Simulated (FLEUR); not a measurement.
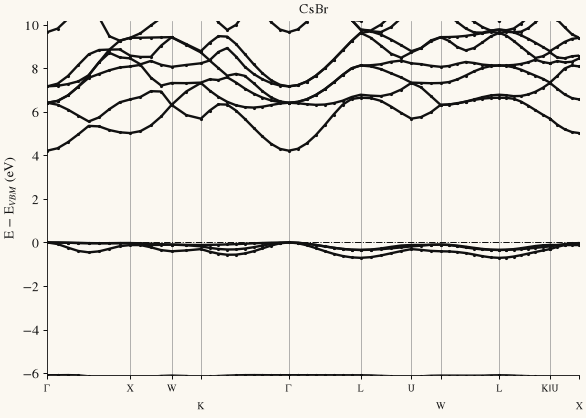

Band structure. Energies are counted from the top of the valence band. The path has few k points, so lines between them are rough.

System: rocksalt CsBr, space group Fm-3m, 2 atoms in the primitive cell; cubic a = 7.322 Å.

Computed with FLEUR: PBEsol, all-electron, no spin polarisation, no spin-orbit coupling, 6×6×6 k mesh, Fermi-Dirac smearing of 0.05 eV.

### Metal, semiconductor or insulator, and what is the gap?

The bands leave a gap. The gap along this path is 4.22 eV and direct: both edges lie at Γ. At X the top valence band lies only 0.03 eV lower.

### What are the direct gaps at W, U and Γ?

The direct gaps are 6.42 eV at W, 5.80 eV at U and 4.22 eV at Γ.

### How much do the top valence band and the lowest conduction band disperse along the path?

The top valence band spans 0.3 eV and the lowest conduction band 2.4 eV; the flat valence band points to heavy, poorly mobile holes.

Spin-orbit coupling is left out, which matters for Cs and Br. LDA, GGA and most meta-GGA functionals understate gaps. The usual form of CsBr is CsCl-type.

The PBEsol band structure behind this (2 atoms in its input) took 86 s of wall time on one thread of Arm Neoverse V1. The command was `inpgen -f crystal.txt -profile fast; fleur_MPI; fleur_MPI (bands)`. The host was shared with other jobs, which can slow a run.
